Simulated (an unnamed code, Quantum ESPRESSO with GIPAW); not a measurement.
# 39K assignment in K3GaF6

The values are calculated: DFT, PBE, plane-wave PAW (pslibrary 1.0.0 recipes), scalar-relativistic, GIPAW shieldings (Quantum ESPRESSO with GIPAW, a patched development version). Shieldings are without the macroscopic shape term, which is common to all sites.

```cif
data_structure
_symmetry_space_group_name_H-M 'P 1'
_symmetry_Int_Tables_number 1
_cell_length_a 6.1270
_cell_length_b 6.1270
_cell_length_c 6.1270
_cell_angle_alpha 60.000
_cell_angle_beta 60.000
_cell_angle_gamma 60.000
_cell_volume 162.64
loop_
_atom_site_label
_atom_site_type_symbol
_atom_site_fract_x
_atom_site_fract_y
_atom_site_fract_z
_atom_site_occupancy
Ga1 Ga 0.50000 0.50000 0.50000 1
K2 K 0.00000 0.00000 0.00000 1
K3 K 0.75000 0.75000 0.75000 1
K4 K 0.25000 0.25000 0.25000 1
F5 F 0.70980 0.70980 0.29020 1
F6 F 0.29020 0.29020 0.70980 1
F7 F 0.70980 0.29020 0.70980 1
F8 F 0.29020 0.70980 0.70980 1
F9 F 0.29020 0.70980 0.29020 1
F10 F 0.70980 0.29020 0.29020 1
```

The cell is an entry of the Crystallography Open Database; it need not be the form that is stable at ambient conditions.

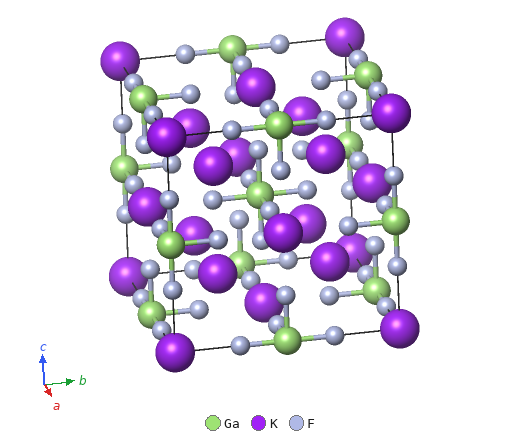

The structure (gallium green, potassium purple, fluorine light blue). Some periodic images of atoms are drawn too.

The K sites:

```csv
site,atom no.,atoms in cell,site symmetry,surroundings,bonds (Å)
K(1),2,1,m-3m,KF6,2.515
K(2),3,2,-43m,KF12,3.083
```

The lines to be assigned:

```csv
line,σ_iso (ppm),relative area,span (ppm),skew
A,1247.6,2,0.0,-
B,1166.3,1,0.0,-
```

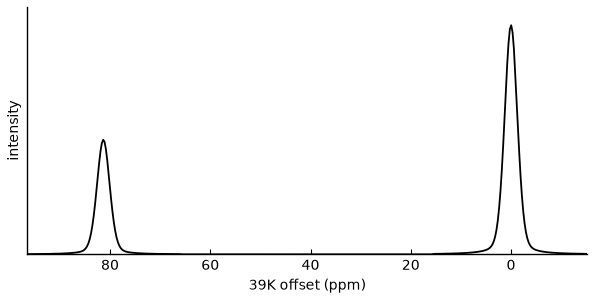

Simulated spectrum: 39K static powder, 9.4 T (18.7 MHz), lines broadened by 3 ppm; the axis counts ppm from the isotropic position of the most shielded site, as −Δσ; rigid lattice, with dipolar and J couplings and satellite transitions left out. Most prominent maxima (ppm: height): 81.4: 0.50, 0.0: 1.00.

**Question.** Which site gives which line?

The calculated assignment is A is K(2) (KF12); B is K(1) (KF6). The areas settle A and B, whose multiplicities are unique.

Measured cost of this study's runs, whether or not they are used above (PBE, K3GaF6, 10 atoms, k-mesh 3×3×3, cutoff 70 Ry), all on 4 MPI ranks of Arm Neoverse V1, shared host:

| program | run | wall time |
| --- | --- | --- |
| Quantum ESPRESSO's pw.x | SCF | 38 s |
| Quantum ESPRESSO's gipaw.x | NMR shieldings | 6.8 min |

Each time is that of one step. Some steps read the files of earlier runs, which need not all be listed here.

[Banner, clock, file and message-heading lines were taken out of the pw.x and gipaw.x logs.]

[Logs are printed without paths, hosts, clocks, repeated set-up lines and the standing remarks that a program may print on its own settings, such as how far it seeks lower states.]

[Hosts, paths, dates, database ids (printed as entryN), source tags and the programs' standing remarks are cut or masked in the printed files.]

[This study's Quantum ESPRESSO runs used a patched development version (8.0dev).]
